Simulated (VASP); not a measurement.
# CaHCl: cell size against the level of theory, part 2 of 3

Aim: relax CaHCl at several levels and hold each cell against experiment. LASPH is on for some levels and off for others; the table marks which. The start is a cell from a database of measured crystal structures.

VASP 6.6.1, plane waves and PAW; the level of theory is named at each step.

So far. Step 2 (Relaxation with PBEsol): It ends with a largest force of 0.005 eV/Å and a pressure of -0.01 GPa. The volume lies -4.6 % from that of the database's start, which holds the thermal and zero-point expansion of its experiment. The conventional cell has a = 3.782 and c = 6.741 Å.

### 3. Relaxation with LDA

This step: LDA; plane waves and PAW (Ca_sv, H, Cl) (VASP 6.6.1).

LDA, the lowest rung, knows the local density alone.

Contents of INCAR:

```
SYSTEM = CaHCl
PREC = Accurate
ENCUT = 520
EDIFF = 1E-06
NELM = 100
ISMEAR = -1
SIGMA = 0.05
LREAL = .FALSE.
ALGO = Normal
GGA = CA
NBANDS = 24
LORBIT = 11
LWAVE = .FALSE.
LCHARG = .FALSE.
KPAR = 2
IBRION = 2
NSW = 60
ISIF = 3
EDIFFG = -0.01
```

Contents of POSCAR:

```
CaHCl
1.0
    3.8440000000      0.0000000000      0.0000000000
    0.0000000000      3.8440000000      0.0000000000
    0.0000000000      0.0000000000      6.8370000000
Ca H Cl
2 2 2
Direct
    0.5000000000      0.0000000000      0.1949000000
    0.0000000000      0.5000000000      0.8051000000
    0.0000000000      0.0000000000      0.0000000000
    0.5000000000      0.5000000000      0.0000000000
    0.5000000000      0.0000000000      0.6495000000
    0.0000000000      0.5000000000      0.3505000000
```

Contents of KPOINTS:

```
Automatic mesh
0
Gamma
5 5 3
0 0 0
```

Potentials, in the order of the species: Ca_sv, H and Cl (PBE family, release 64).

Run with:

```console
$ mpirun -np 2 vasp_std
```

Log:

```text
[banner, memory and clock lines left out]
running    2 mpi-ranks, on    1 nodes
 distrk:  each k-point on    1 cores,    2 groups
 distr:  one band on    1 cores,    1 groups

 POSCAR found type information on POSCAR CaH Cl
 POSCAR found :  3 types and       6 ions
 [... a notice as in an earlier step ...]

 LDA part: xc-table for (Slater(with rela. corr.)+CA(PZ))
 , standard interpolation
 POSCAR, INCAR and KPOINTS ok, starting setup
 FFT: planning ... GRIDC
 FFT: planning ... GRID_SOFT
 FFT: planning ... GRID
 WAVECAR not read
 entering main loop
       N       E                     dE             d eps       ncg     rms          rms(c)
DAV:   1     0.311028547057E+03    0.31103E+03   -0.17596E+04   576   0.140E+03
DAV:   2    -0.257801976566E+00   -0.31129E+03   -0.30285E+03   672   0.376E+02
DAV:   3    -0.251586136732E+02   -0.24901E+02   -0.24826E+02   912   0.908E+01
DAV:   4    -0.262318840667E+02   -0.10733E+01   -0.10718E+01   952   0.176E+01
DAV:   5    -0.262658769301E+02   -0.33993E-01   -0.33992E-01   840   0.200E+00    0.741E+00
DAV:   6    -0.255051872919E+02    0.76069E+00   -0.98723E-01   704   0.568E+00    0.411E+00
DAV:   7    -0.252668864319E+02    0.23830E+00   -0.13864E+00   704   0.589E+00    0.913E-01
DAV:   8    -0.252718642536E+02   -0.49778E-02   -0.14280E-01   768   0.224E+00    0.457E-01
DAV:   9    -0.252709919084E+02    0.87235E-03   -0.14475E-02   728   0.682E-01    0.215E-01
DAV:  10    -0.252706351393E+02    0.35677E-03   -0.33294E-03   776   0.325E-01    0.574E-02
DAV:  11    -0.252705765021E+02    0.58637E-04   -0.48534E-04   824   0.128E-01    0.473E-02
DAV:  12    -0.252705866289E+02   -0.10127E-04   -0.10497E-04   768   0.453E-02    0.297E-02
DAV:  13    -0.252705808282E+02    0.58007E-05   -0.82743E-05   600   0.366E-02    0.116E-02
DAV:  14    -0.252705787479E+02    0.20804E-05   -0.10150E-05   664   0.157E-02    0.256E-03
DAV:  15    -0.252705787764E+02   -0.28569E-07   -0.87321E-07   520   0.471E-03
   1 F= -.25270579E+02 E0= -.25270579E+02  d E =-.252706E+02
 curvature:   0.00 expect dE= 0.000E+00 dE for cont linesearch  0.000E+00
 trial: gam= 0.00000 g(F)=  0.813E-03 g(S)=  0.197E+00 ort = 0.000E+00 (trialstep = 0.100E+01)
 search vector abs. value=  0.197E+00
 bond charge predicted
       N       E                     dE             d eps       ncg     rms          rms(c)
DAV:   1    -0.264563715876E+02   -0.11858E+01   -0.28434E+01   608   0.415E+01    0.628E+00
DAV:   2    -0.255965599520E+02    0.85981E+00   -0.24196E+00   696   0.111E+01    0.279E+00
DAV:   3    -0.253894906719E+02    0.20707E+00   -0.77259E-01   880   0.603E+00    0.103E+00
DAV:   4    -0.253940137303E+02   -0.45231E-02   -0.80746E-02   944   0.124E+00    0.417E-01
DAV:   5    -0.253980104893E+02   -0.39968E-02   -0.15903E-02  1080   0.504E-01    0.248E-01
DAV:   6    -0.253996518425E+02   -0.16414E-02   -0.27715E-03  1024   0.312E-01    0.449E-02
DAV:   7    -0.253997057569E+02   -0.53914E-04   -0.44104E-04  1104   0.115E-01    0.228E-02
DAV:   8    -0.253996987140E+02    0.70429E-05   -0.18021E-05   784   0.296E-02    0.640E-03
DAV:   9    -0.253996983098E+02    0.40418E-06   -0.28082E-06   776   0.838E-03
   2 F= -.25399698E+02 E0= -.25399698E+02  d E =-.129120E+00
[...]
3 F= -.25409078E+02 E0= -.25409078E+02  d E =-.138499E+00
[...]
4 F= -.25409091E+02 E0= -.25409091E+02  d E =-.138512E+00
[...]
5 F= -.25409422E+02 E0= -.25409422E+02  d E =-.331320E-03
[...]
6 F= -.25409792E+02 E0= -.25409792E+02  d E =-.701357E-03
[...]
7 F= -.25409951E+02 E0= -.25409951E+02  d E =-.158842E-03
 trial-energy change:   -0.000159  1 .order   -0.000162   -0.000212   -0.000112
 step:   3.5023(harm=  3.5023)  dis= 0.00388  next Energy=   -25.410017 (dE=-0.225E-03)
 bond charge predicted
       N       E                     dE             d eps       ncg     rms          rms(c)
DAV:   1    -0.254104530416E+02   -0.50137E-03   -0.54058E-02   576   0.152E+00    0.136E-01
DAV:   2    -0.254101908876E+02    0.26215E-03   -0.18243E-03   784   0.321E-01    0.745E-02
DAV:   3    -0.254100098077E+02    0.18108E-03   -0.26046E-04   792   0.120E-01    0.241E-02
DAV:   4    -0.254099990674E+02    0.10740E-04   -0.46442E-05   848   0.435E-02    0.107E-02
DAV:   5    -0.254099982223E+02    0.84503E-06   -0.56687E-06   768   0.139E-02
   8 F= -.25409998E+02 E0= -.25409998E+02  d E =-.206077E-03
 curvature:  -2.24 expect dE=-0.127E-03 dE for cont linesearch -0.484E-06
 trial: gam= 0.46327 g(F)=  0.372E-05 g(S)=  0.528E-04 ort =-0.595E-05 (trialstep = 0.202E+01)
 search vector abs. value=  0.863E-04
 reached required accuracy - stopping structural energy minimisation
```

Elapsed: 78 s, on 2 MPI ranks of Intel Xeon Platinum 8175M at 2.50GHz (Skylake/Cascade Lake), shared host; peak memory 0.38 GiB; 2.6 min of CPU time.

From OUTCAR (step 3):

```text
 Found     12 irreducible k-points:

   NELECT =      36.0000    total number of electrons

 E-fermi :   3.4086

 k-point     1 :       0.0000    0.0000    0.0000
  band No.  band energies     occupation
    ...
     14       0.0325      2.00000
     15       0.7285      2.00000
     16       0.7285      2.00000
     17       0.7486      2.00000
     18       2.1978      2.00000
     19       6.1973      0.00000
     20       7.0340      0.00000
     21       7.6326      0.00000
     22       7.6326      0.00000
     23       8.3338      0.00000
    ...

 k-point     2 :       0.2000    0.0000    0.0000
  band No.  band energies     occupation
    ...
     14      -0.3104      2.00000
     15       0.3992      2.00000
     16       0.5445      2.00000
     17       1.4874      2.00000
     18       2.1787      2.00000
     19       6.6701      0.00000
     20       6.7488      0.00000
     21       7.2329      0.00000
     22       7.2899      0.00000
     23       8.4536      0.00000
    ...

  Total       -0.0455457     -0.0455457     -0.0491280      0.0000000      0.0000000      0.0000000
  in kB       -0.7930611     -0.7930611     -0.8554369      0.0000000      0.0000000      0.0000000
  external PRESSURE =      -0.8138530 kB  Pullay stress =       0.0000000 kB

  energy-cutoff  :      520.00
  volume of cell :       92.01
      direct lattice vectors                 reciprocal lattice vectors
     3.731024549  0.000000000  0.000000000     0.268022895  0.000000000  0.000000000
     0.000000000  3.731024549  0.000000000     0.000000000  0.268022895  0.000000000
    -0.000000000  0.000000000  6.609908968    -0.000000000  0.000000000  0.151288014

 POSITION                                       TOTAL-FORCE (eV/Angst)
 -----------------------------------------------------------------------------------
      1.86551      0.00000      1.29861         0.000000      0.000000     -0.003815
      3.73102      1.86551      5.31130        -0.000000      0.000000      0.003815
     -0.00000      0.00000      6.60991         0.000000      0.000000     -0.000000
      1.86551      1.86551      6.60991         0.000000     -0.000000     -0.000000
      1.86551      0.00000      4.29550         0.000000      0.000000     -0.004898
     -0.00000      1.86551      2.31441        -0.000000      0.000000      0.004898
 -----------------------------------------------------------------------------------
    total drift:                                0.000000     -0.000000     -0.000000

  FREE ENERGIE OF THE ION-ELECTRON SYSTEM (eV)
  ---------------------------------------------------
  free  energy   TOTEN  =       -25.4099982223 eV

  energy  without entropy=      -25.4099982223  energy(sigma->0) =      -25.40999822

 total charge
# of ion       s       p       d       tot
------------------------------------------
    1        2.030   5.850   0.278   8.157
    2        2.030   5.850   0.278   8.157
    3        0.537   0.002   0.000   0.539
    4        0.537   0.002   0.000   0.539
    5        1.578   3.530   0.000   5.108
    6        1.578   3.530   0.000   5.108
--------------------------------------------------
tot          8.289  18.763   0.556  27.607

[... 9 parts as in an earlier step ...]

[... 5 further parts left out ...]
```

The PAW data sets were made with PBE, though LDA sets exist; this is a small mismatch. After so large a change of volume the plane waves of the start cell no longer fit, so the final stress carries a basis-set error.

The steps of the relaxation:

| step | energy less that of the first step (eV) | largest force (eV/Å) | pressure (GPa) | volume (Å³) |
| --- | --- | --- | --- | --- |
| 1 | 0.0000 | 0.0918 | -4.52 | 101.03 |
| 2 | -0.1291 | 0.0390 | -1.33 | 94.24 |
| 3 | -0.1385 | 0.0503 | -0.08 | 92.14 |
| 4 | -0.1385 | 0.0514 | 0.03 | 91.97 |
| 5 | -0.1388 | 0.0341 | 0.04 | 91.95 |
| 6 | -0.1392 | 0.0237 | 0.03 | 91.89 |
| 7 | -0.1394 | 0.0153 | -0.02 | 91.95 |
| 8 | -0.1394 | 0.0049 | -0.08 | 92.01 |

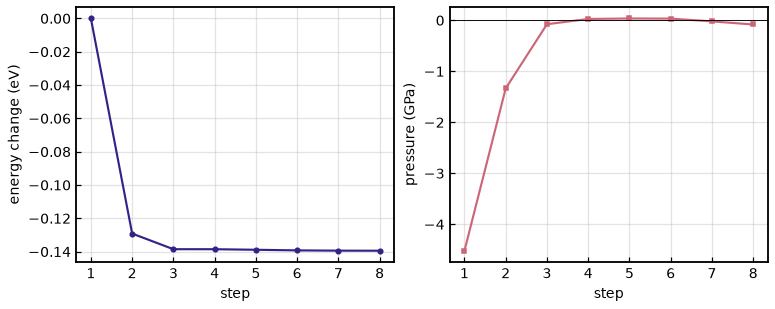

Energy and pressure along the relaxation.

| conventional cell, symmetrised | before | after | change |
| --- | --- | --- | --- |
| a (Å) | 3.844 | 3.731 | -2.9 % |
| b (Å) | 3.844 | 3.731 | -2.9 % |
| c (Å) | 6.837 | 6.610 | -3.3 % |
| volume (Å³/atom) | 16.84 | 15.34 | -8.9 % |

The atoms that moved most (Å, as changes of fractional coordinates times the final cell):

| atom | dx | dy | dz | length |
| --- | --- | --- | --- | --- |
| Ca1 | 0.000 | 0.000 | 0.010 | 0.010 |
| Ca2 | 0.000 | 0.000 | -0.010 | 0.010 |

The relaxed structure:

```cif
data_structure
_symmetry_space_group_name_H-M 'P 1'
_symmetry_Int_Tables_number 1
_cell_length_a 3.7310
_cell_length_b 3.7310
_cell_length_c 6.6099
_cell_angle_alpha 90.000
_cell_angle_beta 90.000
_cell_angle_gamma 90.000
_cell_volume 92.01
loop_
_atom_site_label
_atom_site_type_symbol
_atom_site_fract_x
_atom_site_fract_y
_atom_site_fract_z
_atom_site_occupancy
Ca1 Ca 0.50000 0.00000 0.19646 1
Ca2 Ca 0.00000 0.50000 0.80354 1
H3 H 0.00000 0.00000 0.00000 1
H4 H 0.50000 0.50000 0.00000 1
Cl5 Cl 0.50000 0.00000 0.64986 1
Cl6 Cl 0.00000 0.50000 0.35014 1
```

This step gave:

```
free energy (TOTEN)             : -25.41 eV
Fermi energy                    : 3.409 eV
pressure                        : -0.08139 GPa
valence top at k                : 0.2, 0, 0.3333
SCF cycles over all ionic steps : 59
gap on the k-mesh               : 3.551 eV
least direct gap on the k-mesh  : 3.563 eV
```

It ends at 15.34 Å³/atom, -8.9 % from the start, with -0.08 GPa left. The conventional cell has a = 3.731 and c = 6.610 Å.

### 4. Relaxation with PBE

This step: PBE; plane waves and PAW (Ca_sv, H, Cl) (VASP 6.6.1).

PBE, the usual starting point, adds the gradient of the density.

Changes to INCAR since step 3:

```diff
@@ -9,3 +9,3 @@
 ALGO = Normal
-GGA = CA
+GGA = PE
 NBANDS = 24
```

POSCAR is that of step 3.

KPOINTS is that of step 3.

Run with:

```console
$ mpirun -np 2 vasp_std
```

Log:

```text
[banner, memory and clock lines left out]
running    2 mpi-ranks, on    1 nodes
[...]
LDA part: xc-table for (Slater+PW92), standard interpolation
 POSCAR, INCAR and KPOINTS ok, starting setup
[...]
entering main loop
       N       E                     dE             d eps       ncg     rms          rms(c)
DAV:   1     0.315928699882E+03    0.31593E+03   -0.17660E+04   576   0.140E+03
DAV:   2     0.102130266194E+01   -0.31491E+03   -0.30563E+03   680   0.378E+02
DAV:   3    -0.232611473758E+02   -0.24282E+02   -0.24216E+02   904   0.911E+01
DAV:   4    -0.243133010782E+02   -0.10522E+01   -0.10509E+01   952   0.174E+01
[...]
DAV:  13    -0.232956650369E+02   -0.26295E-05   -0.16123E-04   704   0.616E-02    0.141E-02
DAV:  14    -0.232956625929E+02    0.24441E-05   -0.15291E-05   656   0.205E-02    0.657E-03
DAV:  15    -0.232956620654E+02    0.52742E-06   -0.42618E-06   600   0.922E-03
   1 F= -.23295662E+02 E0= -.23295662E+02  d E =-.232957E+02
[... from here on, the cycles between the ionic steps are left out ...]
   2 F= -.23297542E+02 E0= -.23297542E+02  d E =-.188027E-02
   3 F= -.23300211E+02 E0= -.23300211E+02  d E =-.454891E-02
   4 F= -.23301943E+02 E0= -.23301943E+02  d E =-.173217E-02
   5 F= -.23304016E+02 E0= -.23304016E+02  d E =-.380512E-02
   6 F= -.23305471E+02 E0= -.23305471E+02  d E =-.145527E-02
   7 F= -.23307099E+02 E0= -.23307099E+02  d E =-.308272E-02
   8 F= -.23307180E+02 E0= -.23307180E+02  d E =-.316419E-02
   9 F= -.23307841E+02 E0= -.23307841E+02  d E =-.660757E-03
  10 F= -.23307953E+02 E0= -.23307953E+02  d E =-.772858E-03
  11 F= -.23307976E+02 E0= -.23307976E+02  d E =-.796095E-03
[...]
reached required accuracy - stopping structural energy minimisation
```

It took 2 min on 2 MPI ranks; peak memory 0.44 GiB; 4.1 min of CPU time.

OUTCAR, selected parts (step 4):

```text
  Total       -0.0543476     -0.0543476     -0.0152880      0.0000000      0.0000000      0.0000000
  in kB       -0.8408324     -0.8408324     -0.2365270      0.0000000      0.0000000      0.0000000
  external PRESSURE =      -0.6393973 kB  Pullay stress =       0.0000000 kB

 POSITION                                       TOTAL-FORCE (eV/Angst)
 -----------------------------------------------------------------------------------
      1.90191      0.00000      1.32616         0.000000      0.000000      0.005452
      0.00000      1.90191      5.83105        -0.000000     -0.000000     -0.005452
      0.00000      0.00000      0.00000         0.000000      0.000000     -0.000000
      1.90191      1.90191      0.00000         0.000000      0.000000     -0.000000
      1.90191      0.00000      4.72132         0.000000      0.000000      0.008939
      0.00000      1.90191      2.43589        -0.000000      0.000000     -0.008939
 -----------------------------------------------------------------------------------
    total drift:                                0.000000      0.000000     -0.000000

  FREE ENERGIE OF THE ION-ELECTRON SYSTEM (eV)
  ---------------------------------------------------
  free  energy   TOTEN  =       -23.3079763841 eV

  energy  without entropy=      -23.3079763841  energy(sigma->0) =      -23.30797638

[... 2 parts as in an earlier step ...]

[... 2 further parts left out ...]
[key lines of the parts left out:]
E-fermi :   2.8027
```

Relaxation path:

| step | energy less that of the first step (eV) | largest force (eV/Å) | pressure (GPa) | volume (Å³) |
| --- | --- | --- | --- | --- |
| 1 | 0.0000 | 0.1072 | 0.23 | 101.03 |
| 2 | -0.0019 | 0.0844 | 0.09 | 101.37 |
| 3 | -0.0045 | 0.0662 | -0.31 | 102.42 |
| 4 | -0.0063 | 0.0534 | -0.16 | 102.21 |
| 5 | -0.0084 | 0.0357 | 0.27 | 101.59 |
| 6 | -0.0098 | 0.0198 | 0.19 | 101.96 |
| 7 | -0.0114 | 0.0333 | 0.05 | 102.84 |
| 8 | -0.0115 | 0.0438 | 0.01 | 103.09 |
| 9 | -0.0122 | 0.0131 | -0.03 | 103.36 |
| 10 | -0.0123 | 0.0176 | -0.07 | 103.63 |
| 11 | -0.0123 | 0.0089 | -0.06 | 103.56 |

| conventional cell, symmetrised | before | after | change |
| --- | --- | --- | --- |
| a (Å) | 3.844 | 3.804 | -1.0 % |
| b (Å) | 3.844 | 3.804 | -1.0 % |
| c (Å) | 6.837 | 7.157 | +4.7 % |
| volume (Å³/atom) | 16.84 | 17.26 | +2.5 % |

The atoms that moved most (Å, as changes of fractional coordinates times the final cell):

| atom | dx | dy | dz | length |
| --- | --- | --- | --- | --- |
| Cl5 | 0.000 | 0.000 | 0.073 | 0.073 |
| Cl6 | 0.000 | 0.000 | -0.073 | 0.073 |
| Ca1 | 0.000 | 0.000 | -0.069 | 0.069 |
| Ca2 | 0.000 | 0.000 | 0.069 | 0.069 |

Final coordinates:

```
Ca H Cl
1.0
     3.80381    0.00000    0.00000
     0.00000    3.80381    0.00000
     0.00000    0.00000    7.15721
Ca H Cl
2 2 2
Direct
  0.50000 0.00000 0.18529
  0.00000 0.50000 0.81471
  0.00000 0.00000 0.00000
  0.50000 0.50000 0.00000
  0.50000 0.00000 0.65966
  0.00000 0.50000 0.34034
```

It ends at 17.26 Å³/atom, +2.5 % from the start, with -0.06 GPa left. The conventional cell has a = 3.804 and c = 7.157 Å.

(Part 2 of 3 ends here.)

[Lines on the potential files, build, host, timing and source positions are cut from VASP's logs without a mark.]

[Logs are printed without paths, hosts, clocks, repeated set-up lines and the standing remarks that a program may print on its own settings, such as how far it seeks lower states.]

[Hosts, paths, dates, database ids (printed as entryN), source tags and the programs' standing remarks are cut or masked in the printed files.]

[A measured line is paired with the nearest computed mode of its activity, which favours agreement.]

[In band tables of VASP the shares of atoms and orbitals are scaled to a sum of 1 inside the atoms' spheres.]
